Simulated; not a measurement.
# Run report: PtS, single-point calculation

PtS (P4₂/mmc, 64 atoms in the cell), computed with DFT PBE, scalar-relativistic, plane waves, PAW, no spin polarisation.

The structure derives from a Materials Project entry.

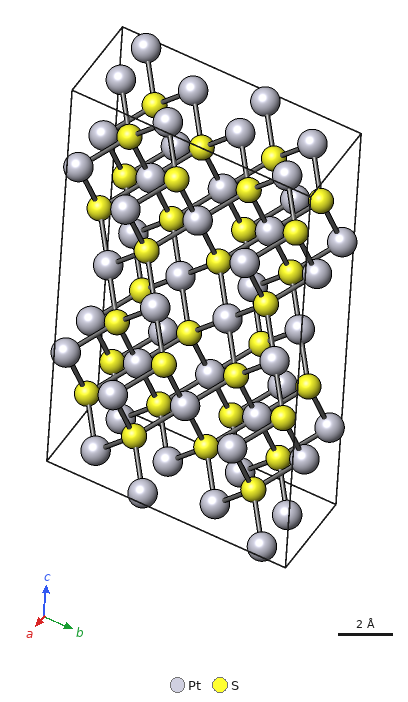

Figure 1. The structure as given in the input (ball-and-stick view of the cell of the calculation, seen slightly off an axis). An atom can appear more than once, as a periodic image. Near neighbours in the periodic cell (some may lie outside the picture): Pt has 4 S at 2.32 Å; S has 4 Pt at 2.32 Å.

**Input**
```yaml
crystal:
  lattice:
    - [-6.988923, -6.988923, 0.0]
    - [6.988923, -6.988923, 0.0]
    - [0.0, 6.988923, 12.232588]
  atoms:
    - { symbol: Pt, position: [0.0, 0.25, 0.25] }
    - { symbol: Pt, position: [0.75, 0.0, 0.25] }
    - { symbol: Pt, position: [0.0, 0.25, 0.75] }
    - { symbol: Pt, position: [0.75, 0.0, 0.75] }
    - { symbol: Pt, position: [0.0, 0.75, 0.75] }
    - { symbol: Pt, position: [0.5, 0.25, 0.25] }
    - { symbol: Pt, position: [0.75, 0.5, 0.75] }
    - { symbol: Pt, position: [0.0, 0.75, 0.25] }
    - { symbol: Pt, position: [0.25, 0.0, 0.25] }
    - { symbol: Pt, position: [0.5, 0.25, 0.75] }
    - { symbol: Pt, position: [0.75, 0.5, 0.25] }
    - { symbol: Pt, position: [0.25, 0.0, 0.75] }
    - { symbol: Pt, position: [0.5, 0.75, 0.75] }
    - { symbol: Pt, position: [0.25, 0.5, 0.75] }
    - { symbol: Pt, position: [0.5, 0.75, 0.25] }
    - { symbol: Pt, position: [0.25, 0.5, 0.25] }
    - { symbol: Pt, position: [0.875, 0.375, 0.5] }
    - { symbol: Pt, position: [0.625, 0.125, 0.5] }
    - { symbol: Pt, position: [0.875, 0.375, 0.0] }
    - { symbol: Pt, position: [0.625, 0.125, 0.0] }
    - { symbol: Pt, position: [0.875, 0.875, 0.0] }
    - { symbol: Pt, position: [0.375, 0.375, 0.5] }
    - { symbol: Pt, position: [0.625, 0.625, 0.0] }
    - { symbol: Pt, position: [0.875, 0.875, 0.5] }
    - { symbol: Pt, position: [0.125, 0.125, 0.5] }
    - { symbol: Pt, position: [0.375, 0.375, 0.0] }
    - { symbol: Pt, position: [0.625, 0.625, 0.5] }
    - { symbol: Pt, position: [0.125, 0.125, 0.0] }
    - { symbol: Pt, position: [0.375, 0.875, 0.0] }
    - { symbol: Pt, position: [0.125, 0.625, 0.0] }
    - { symbol: Pt, position: [0.375, 0.875, 0.5] }
    - { symbol: Pt, position: [0.125, 0.625, 0.5] }
    - { symbol: S, position: [0.6875, 0.1875, 0.375] }
    - { symbol: S, position: [0.9375, 0.4375, 0.875] }
    - { symbol: S, position: [0.6875, 0.1875, 0.875] }
    - { symbol: S, position: [0.9375, 0.4375, 0.375] }
    - { symbol: S, position: [0.6875, 0.6875, 0.875] }
    - { symbol: S, position: [0.9375, 0.9375, 0.375] }
    - { symbol: S, position: [0.1875, 0.1875, 0.375] }
    - { symbol: S, position: [0.4375, 0.4375, 0.875] }
    - { symbol: S, position: [0.6875, 0.6875, 0.375] }
    - { symbol: S, position: [0.9375, 0.9375, 0.875] }
    - { symbol: S, position: [0.1875, 0.1875, 0.875] }
    - { symbol: S, position: [0.4375, 0.4375, 0.375] }
    - { symbol: S, position: [0.1875, 0.6875, 0.875] }
    - { symbol: S, position: [0.4375, 0.9375, 0.375] }
    - { symbol: S, position: [0.1875, 0.6875, 0.375] }
    - { symbol: S, position: [0.4375, 0.9375, 0.875] }
    - { symbol: S, position: [0.5625, 0.0625, 0.125] }
    - { symbol: S, position: [0.8125, 0.3125, 0.625] }
    - { symbol: S, position: [0.5625, 0.0625, 0.625] }
    - { symbol: S, position: [0.8125, 0.3125, 0.125] }
    - { symbol: S, position: [0.5625, 0.5625, 0.625] }
    - { symbol: S, position: [0.8125, 0.8125, 0.125] }
    - { symbol: S, position: [0.0625, 0.0625, 0.125] }
    - { symbol: S, position: [0.3125, 0.3125, 0.625] }
    - { symbol: S, position: [0.5625, 0.5625, 0.125] }
    - { symbol: S, position: [0.8125, 0.8125, 0.625] }
    - { symbol: S, position: [0.0625, 0.0625, 0.625] }
    - { symbol: S, position: [0.3125, 0.3125, 0.125] }
    - { symbol: S, position: [0.0625, 0.5625, 0.625] }
    - { symbol: S, position: [0.3125, 0.8125, 0.125] }
    - { symbol: S, position: [0.0625, 0.5625, 0.125] }
    - { symbol: S, position: [0.3125, 0.8125, 0.625] }
basis:
  ecutwfc: 420
  fft_grid_basis: typed
kpoints:
  mp_grid: { grid: [1, 1, 1] }
hamiltonian:
  xc: pbe
  pseudopotentials: { kind: paw }
scf:
  occupations: { method: gaussian, width: 0.05 }
output:
  forces: true
  stress: false
  eigenvalues: true
  bader: false
  write_density: true
  volumetric_format: npy
```

Run on 8 threads of Intel Xeon @ 2.50GHz (Skylake/Cascade Lake), 189 GiB of memory available, shared host.

Launch command:
```bash
dft run input.yaml --threads 8 --pin off --max-ram 16384MiB --backend cpu --events-out ev --progress --plain --runs-dir out
```

**Log**
```
Engine: dft, x86_64-unknown-linux-gnu
Pseudopotentials: kind: paw
Pseudopotential: Pt, paw, valence charge 18, recommended cutoff 420 eV (normal), Pt.paw
Pseudopotential: S, paw, valence charge 6, recommended cutoff 420 eV (normal), S.paw
Functional definition: PBE
  parameter kappa = 0.804
  parameter beta = 0.06672455060314922
  exchange = pbe_x(kappa = kappa, mu = beta*pi^2/3)
  correlation = pbe_c(beta = beta)
Crystal: 64 atoms, lattice volume = 1195.003 Å³
Basis set: ecut = 420 eV, 23349 PW (Γ), exchange–correlation on 144×144×192 points (8 copies of the dense FFT grid, shifted against one another)
Bands: 461, of which v1, the nominal top of the filled ones, is band 384 counted from 1 (383 counted from 0)
Symmetry: 256 space group operations
Space group: P42/mmc (ITA 131), of the structure as read, at distance tolerance 1.1e-4 Å
k-points: 1
Non-local potential: Pt, projectors of the file, l = 0: 3, l = 1: 2, l = 2: 2, l = 3: 1
Non-local potential: S, projectors of the file, l = 0: 2, l = 1: 2, l = 2: 2
PAW form: soft (Blöchl's): semilocal exchange-correlation on the pseudo side does not see the compensation charge
PAW one-centre angular grid: Pt, 590 points (default); XC on 64 Gauss nodes
PAW one-centre angular grid: S, 110 points (default); XC on 64 Gauss nodes
Initial density: superposition of atomic densities (neutral atoms: chi_scale 0, normalization atom), corrected by the library's trained network
Initial wavefunctions: pseudopotential atomic-orbital guess
Functional: x = pbe(κ = 0.804, μ = 0.2195149727645171), c = pbe(β = 0.06672455060314922)
SCF iter   1: F=—  HF=-429628.197908 eV  |F-HF|=—  |Δ(HF+E_count)|=         —  Δρ=3.69e-3  dr2=8.33e-2  ethr=1.77e-3  ⟨swp⟩=6.0  Hψ=1747  notcnv=0  defer=1
preconditioner: auto → Resta (q_TF=auto, 2.534 Å⁻¹)  ε∞=8.9  [insulator: Δε(μ)=0.485 eV  Ē_g=8.657 eV  σ=0.050 eV  W_gap=1.00  n_scr=324 (ndim 8)  ℏωp=24.3 eV  f_vac=0.015  D(μ)=0.00/eV (n_scr^D=0)  ε∞_Penn≈8.9]
SCF iter   2: F=—  HF=-429628.194882 eV  |F-HF|=—  |Δ(HF+E_count)|=   3.03e-3  Δρ=1.81e-3  dr2=1.53e-2  ethr=1.08e-5  ⟨swp⟩=2.0  Hψ=783  notcnv=0  defer=7
SCF iter   3: F=—  HF=-429628.204332 eV  |F-HF|=—  |Δ(HF+E_count)|=   9.45e-3  Δρ=6.04e-4  dr2=2.58e-3  ethr=1.99e-6  ⟨swp⟩=2.0  Hψ=612  notcnv=0  defer=2
automatic band count: iteration 3 solves 445 bands in place of 461: the levels show a gap, and the empty bands left out lie too high to hold charge; the band table lists the bands solved (type scf.n_extra_bands for more)
SCF iter   4: F=—  HF=-429628.206040 eV  |F-HF|=—  |Δ(HF+E_count)|=   1.71e-3  Δρ=1.21e-4  dr2=1.87e-4  ethr=3.36e-7  ⟨swp⟩=2.0  Hψ=624  notcnv=0  defer=2
SCF iter   5: F=—  HF=-429628.205874 eV  |F-HF|=—  |Δ(HF+E_count)|=   1.66e-4  Δρ=2.36e-5  dr2=7.27e-6  ethr=2.43e-8  ⟨swp⟩=2.0  Hψ=656  notcnv=0  defer=2
SCF iter   6: F=—  HF=-429628.208481 eV  |F-HF|=—  |Δ(HF+E_count)|=   2.61e-3  Δρ=5.59e-6  dr2=4.12e-7  ethr=9.47e-10  ⟨swp⟩=2.0  Hψ=656  notcnv=0  defer=2
SCF iter   7: F=-429628.208481 eV  HF=-429628.208481 eV  |F-HF|=4.21e-8  |Δ(HF+E_count)|=   5.57e-7  Δρ=1.65e-6  dr2=4.53e-8  ethr=1.30e-11  ⟨swp⟩=9.0  Hψ=2029  notcnv=0
SCF 1 converged in 7 iterations: F = -429628.208481 eV  dr2 = 4.53e-8
  greatest PAW one-centre occupation: 1.000 electrons in one spin orbital (limit 2), on the Pt atom at site 31 (counted from 0), in its partial waves of l = 0
```

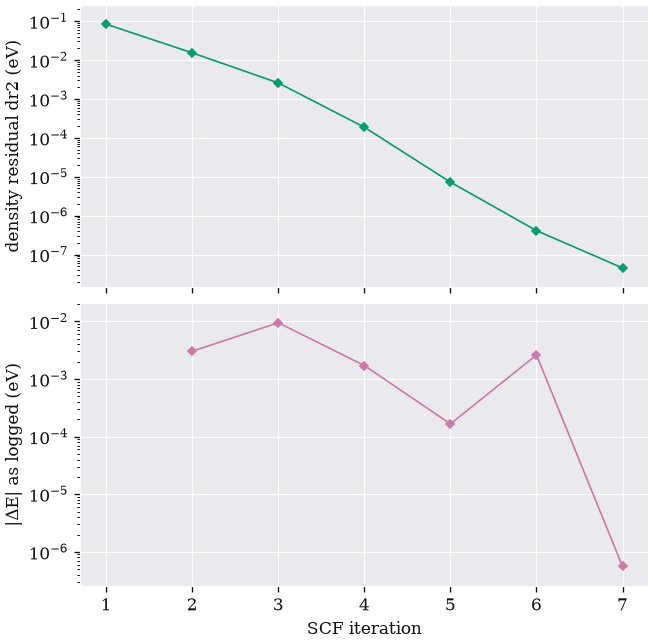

Figure 2. Convergence of the self-consistent field: density residual dr2 and size of the energy change against the SCF iteration. The residual falls at every step.

```
SCF converged after 7 iterations
Free energy (F): -429628.208481 eV
Harris-Foulkes:  -429628.208481 eV  (|F-HF|=4.21e-8)
Internal energy: -429628.208481 eV  (E = F + TS)
E sigma→0 (E₀):  -429628.208481 eV
Fermi energy:    12.485046 eV
--- Per-component energies (eV) ---
  E_band       = -9368.653408
  E_kinetic    = 23928.197152
  E_local      = -77882.047221  (includes V_loc(G=0)·N_el)
  E_nonlocal   = 7285.392511
  E_hartree    = 29619.178078
  E_xc         = -11506.828485
  E_vxc        = -12518.996059  (∫ρ·V_xc dr)
  E_paw        = -321751.192921  (= ΣΔE_a)
  E_vpaw       = -9419.580016  (= ΣTr[D̂ρ^β])
  E_aug_tail   = 0.006098  (compensation charges beyond the density's cutoff)
  E_ewald      = -79320.913693
  E_smearing   = -0.000000  (= −TS)
  E_closure    = -0.000000  (closes the sum)
  Σ components = -429628.208481   (vs F -429628.208481, Δ=0.00e0)
--- Forces (eV/Å), atoms counted from 1 ---
  atom   1  Pt     0.00000000     0.00000000     0.00000000
  atom   2  Pt     0.00000000    -0.00000000     0.00000000
  atom   3  Pt     0.00000000     0.00000000     0.00000000
  atom   4  Pt     0.00000000     0.00000000     0.00000000
  atom   5  Pt     0.00000000     0.00000000    -0.00000000
  atom   6  Pt     0.00000000     0.00000000    -0.00000000
  atom   7  Pt     0.00000000     0.00000000     0.00000000
  atom   8  Pt     0.00000000    -0.00000000    -0.00000000
  atom   9  Pt     0.00000000    -0.00000000    -0.00000000
  atom  10  Pt     0.00000000     0.00000000     0.00000000
  atom  11  Pt     0.00000000     0.00000000     0.00000000
  atom  12  Pt     0.00000000     0.00000000    -0.00000000
  atom  13  Pt     0.00000000     0.00000000     0.00000000
  atom  14  Pt     0.00000000     0.00000000    -0.00000000
  atom  15  Pt     0.00000000    -0.00000000    -0.00000000
  atom  16  Pt     0.00000000     0.00000000    -0.00000000
  atom  17  Pt    -0.00000000     0.00000000    -0.00000000
  atom  18  Pt    -0.00000000     0.00000000     0.00000000
  atom  19  Pt    -0.00000000     0.00000000     0.00000000
  atom  20  Pt    -0.00000000    -0.00000000     0.00000000
  atom  21  Pt    -0.00000000    -0.00000000     0.00000000
  atom  22  Pt    -0.00000000    -0.00000000     0.00000000
  atom  23  Pt    -0.00000000     0.00000000    -0.00000000
  atom  24  Pt    -0.00000000    -0.00000000     0.00000000
  atom  25  Pt    -0.00000000    -0.00000000    -0.00000000
  atom  26  Pt    -0.00000000    -0.00000000     0.00000000
  atom  27  Pt    -0.00000000     0.00000000    -0.00000000
  atom  28  Pt    -0.00000000    -0.00000000     0.00000000
  atom  29  Pt    -0.00000000    -0.00000000     0.00000000
  atom  30  Pt    -0.00000000    -0.00000000     0.00000000
  atom  31  Pt    -0.00000000    -0.00000000     0.00000000
  atom  32  Pt    -0.00000000     0.00000000     0.00000000
  atom  33  S     -0.00000000     0.00000000     0.00000000
  atom  34  S     -0.00000000    -0.00000000    -0.00000000
  atom  35  S     -0.00000000     0.00000000    -0.00000000
  atom  36  S     -0.00000000    -0.00000000    -0.00000000
  atom  37  S     -0.00000000     0.00000000     0.00000000
  atom  38  S     -0.00000000    -0.00000000    -0.00000000
  atom  39  S     -0.00000000    -0.00000000     0.00000000
  atom  40  S     -0.00000000     0.00000000     0.00000000
  atom  41  S     -0.00000000     0.00000000     0.00000000
  atom  42  S     -0.00000000    -0.00000000    -0.00000000
  atom  43  S     -0.00000000    -0.00000000     0.00000000
  atom  44  S     -0.00000000    -0.00000000    -0.00000000
  atom  45  S     -0.00000000    -0.00000000     0.00000000
  atom  46  S     -0.00000000    -0.00000000     0.00000000
  atom  47  S     -0.00000000    -0.00000000    -0.00000000
  atom  48  S     -0.00000000    -0.00000000    -0.00000000
  atom  49  S     -0.00000000     0.00000000     0.00000000
  atom  50  S     -0.00000000     0.00000000     0.00000000
  atom  51  S     -0.00000000     0.00000000    -0.00000000
  atom  52  S     -0.00000000     0.00000000     0.00000000
  atom  53  S     -0.00000000     0.00000000    -0.00000000
  atom  54  S     -0.00000000     0.00000000     0.00000000
  atom  55  S     -0.00000000    -0.00000000     0.00000000
  atom  56  S     -0.00000000    -0.00000000    -0.00000000
  atom  57  S     -0.00000000     0.00000000    -0.00000000
  atom  58  S     -0.00000000     0.00000000    -0.00000000
  atom  59  S     -0.00000000    -0.00000000     0.00000000
  atom  60  S     -0.00000000    -0.00000000    -0.00000000
  atom  61  S     -0.00000000    -0.00000000     0.00000000
  atom  62  S     -0.00000000    -0.00000000    -0.00000000
  atom  63  S     -0.00000000    -0.00000000     0.00000000
  atom  64  S     -0.00000000     0.00000000     0.00000000
  max |Σ_I F_I| component: 8.26e-24 eV/Å
--- Band table (eV) ---
  k-point 0: bands = ["-85.8469", "-85.8469", "-85.8469", "-85.8468", "-85.8467", "-85.8467", "-85.8467", "-85.8467", "-85.8466", "-85.8466", ... 235 levels left out ..., "8.3674", "8.4337", "8.4337", "8.5061", "8.5061", "8.6570", "8.6570", "8.8470", "8.9567", "8.9958", "8.9958", "9.2666", "9.2666", "9.3491", "9.3491", "9.3626", "9.3626", "9.3746", "9.3944", "9.3944", "9.4192", "9.4192", "9.4192", "9.4192", "9.4192", "9.4192", "9.4192", "9.4192", "9.4327",
      "9.4327", "9.5023", "9.5023", "9.5321", "9.5321", "9.5530", "9.5530", "9.6490", "9.6490", "9.6830", "9.6830", "9.6830", "9.6830", "9.6830", "9.6830", "9.6830", "9.6830", "9.8347", "9.8347", "9.9120", "9.9120", "9.9680", "9.9680", "9.9800", "9.9800", "9.9949", "9.9949", "10.0408", "10.0408", "10.0419", "10.0419", "10.0419", "10.0419", "10.0419", "10.0419", "10.0419", "10.0419", "10.0570", "10.0570", "10.0570",
      "10.0570", "10.0570", "10.0570", "10.0570", "10.0570", "10.1124", "10.1124", "10.1516", "10.1753", "10.1753", "10.2537", "10.2537", "10.3003", "10.3003", "10.3763", "10.3811", "10.4011", "10.4011", "10.4511", "10.4511", "10.4568", "10.6911", "10.6911", "10.6911", "10.6911", "10.6911", "10.6911", "10.6911", "10.6911", "10.8081", "10.8081", "10.8081", "10.8081", "10.8081", "10.8081", "10.8081", "10.8081", "10.8151", "10.9785", "10.9785",
      "10.9785", "10.9785", "10.9785", "10.9785", "10.9785", "10.9785", "11.1645", "11.1645", "11.3284", "11.3284", "11.4472", "11.4472", "11.4472", "11.4472", "11.4472", "11.4472", "11.4472", "11.4472", "11.7317", "11.7317", "11.8211", "11.8211", "11.9255", "11.9255", "11.9387", "11.9387", "12.0409", "12.0409", "12.2462", "12.2462", "12.7203", "13.6111", "13.6460", "13.6460", "13.7297", "13.7297", "13.7297", "13.7297", "13.7297", "13.7297",
      "13.7297", "13.7297", "13.7775", "13.7775", "13.9645", "13.9645", "14.3649", "14.3649", "14.3649", "14.3649", "14.3649", "14.3649", "14.3649", "14.3649", "14.3766", "14.3766", "14.9097", "14.9097", "15.0631", "15.0631", "15.6295", "15.6295", "15.6969", "15.6969", "15.7405", "15.7405", "15.9035", "16.0977", "16.0977", "16.5106", "16.9731", "16.9731", "16.9731", "16.9731", "16.9731", "16.9731", "16.9731", "16.9731", "17.2780", "17.2780",
      "17.5089", "17.8651", "17.8651", "17.9432", "17.9432", "18.0273", "18.0273", "18.0273", "18.0273", "18.0273", "18.0273"]
```

**Summary**

```csv
quantity,value
outcome,converged
space group (tolerance 0.01 Å),P4₂/mmc (131)
electrons treated,768
free energy,−429628.2085 eV
Fermi energy,12.485 eV
gap on the k-point mesh,0.47 eV
largest force (length of the vector),under 0.001 eV/Å
wall time,17 s (CPU time 85 s)
peak memory,1.8 GiB
```

**Remarks**

So coarse a mesh can miss the band edges, so the true gap of this method can be much smaller, or zero. Spin–orbit coupling is left out, which matters for Pt. The k-point mesh is coarse for a cell of this size, so the results may not be converged.
